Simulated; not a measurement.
Below: the vibrational modes at Γ of YbZn (Pm-3m), space group Pm-3m.

Method: DFT PBEsol, scalar-relativistic, plane waves, PAW. Settings: cutoff 420 eV, 12×12×12 k-mesh, Methfessel-Paxton occupations, smearing width 0.2 eV. With no gap, or one that is small against the smearing, the frequencies hang on the k mesh and the smearing, most of all near Kohn anomalies. The phonon runs are without spin polarisation, although Yb often carries a moment. The 4f shell is treated without a U, so valence and screening may be off. Spin-orbit coupling is left out, which can matter for the heavy elements here.

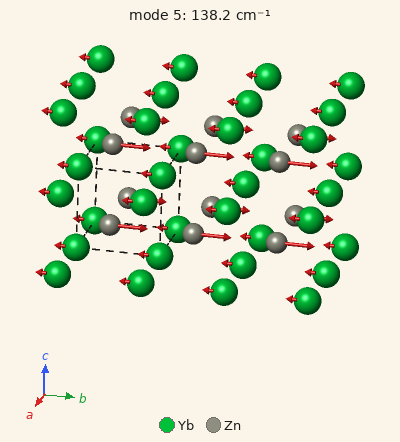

Displacement patterns of mode 5 at Γ; arrows are exaggerated. 2×3×2 cells are drawn. Some periodic images of atoms are drawn too.

Describe the result.

The highest mode in this list at Γ, 138.2 cm⁻¹, is mostly motion of Zn (73 % of the kinetic energy). 2 atoms give 6 modes, of which three are translations at zero and 3 are optical. In the optical mode the centre of mass rests, so Zn takes the share M(Yb)/(M(Zn) + M(Yb)) = 73 % of the kinetic energy.

Patterns of degenerate modes are one choice out of their space. Modes at Γ, with each element's share of the kinetic energy:

```csv
mode,frequency (cm⁻¹),symmetry,Yb %,Zn %
1,0.0,acoustic,73,27
2,0.0,acoustic,73,27
3,0.0,acoustic,73,27
4,138.2,T1u,27,73
5,138.2,T1u,27,73
6,138.2,T1u,27,73
```

The run (DFPT phonons, PBEsol, YbZn, 2 atoms, k-mesh 12×12×12, cutoff 420 eV) took 3.4 s on 8 threads of AMD EPYC 9R45 (Zen 5), shared host.

[Logs are printed without paths, hosts, clocks, repeated set-up lines and the standing remarks that a program may print on its own settings, such as how far it seeks lower states.]

[Hosts, paths, dates, database ids (printed as entryN), source tags and the programs' standing remarks are cut or masked in the printed files.]
